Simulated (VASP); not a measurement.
# Which axis? Three views of Ni₂Si

Ni₂Si, hexagonal, space group P6₃/mmc (No. 194), a = 3.871 Å and c = 4.928 Å. Cell and atoms were relaxed with r²SCAN in VASP.

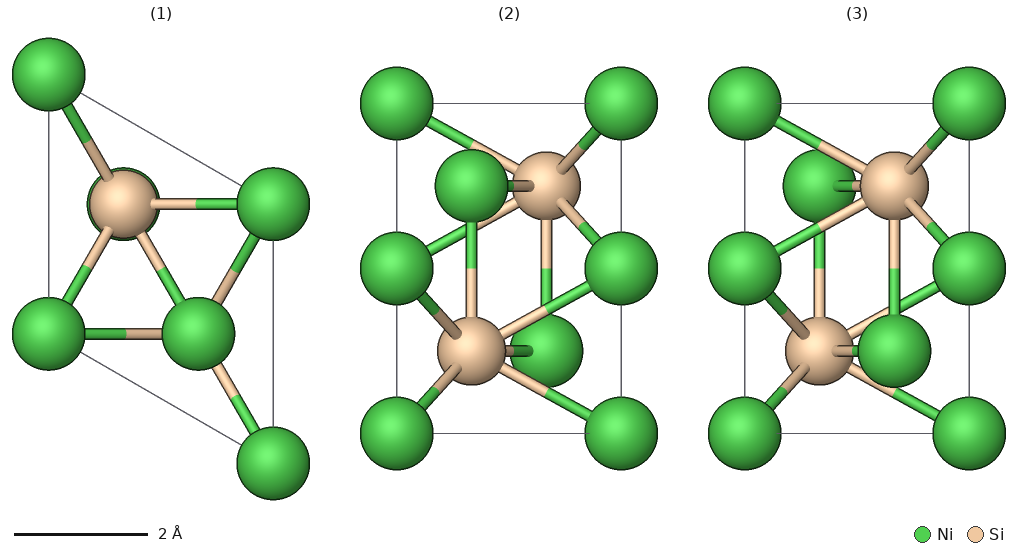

## Read from the plot

1. Which panel looks down c?

## Answers

1. Panel (1). Down c the outline of a hexagonal cell is a rhombus with angles of 60° and 120°, 3.87 Å on a side. The other two show rectangles of 3.35 by 4.93 Å, since a and b make an angle of 120° and so one of them is seen foreshortened.

Atoms that lie behind one another merge in such a view: the 16 balls drawn show at 10 places down a, 10 places down b and 6 places down c.

Measured cost: 15 min on 8 MPI ranks of Intel Xeon Platinum 8259CL at 2.50GHz (Skylake/Cascade Lake), shared host (VASP, cell relaxation, r2SCAN, spin-polarised, SiNi2, 6 atoms, k-mesh 12×12×8, cutoff 520 eV).
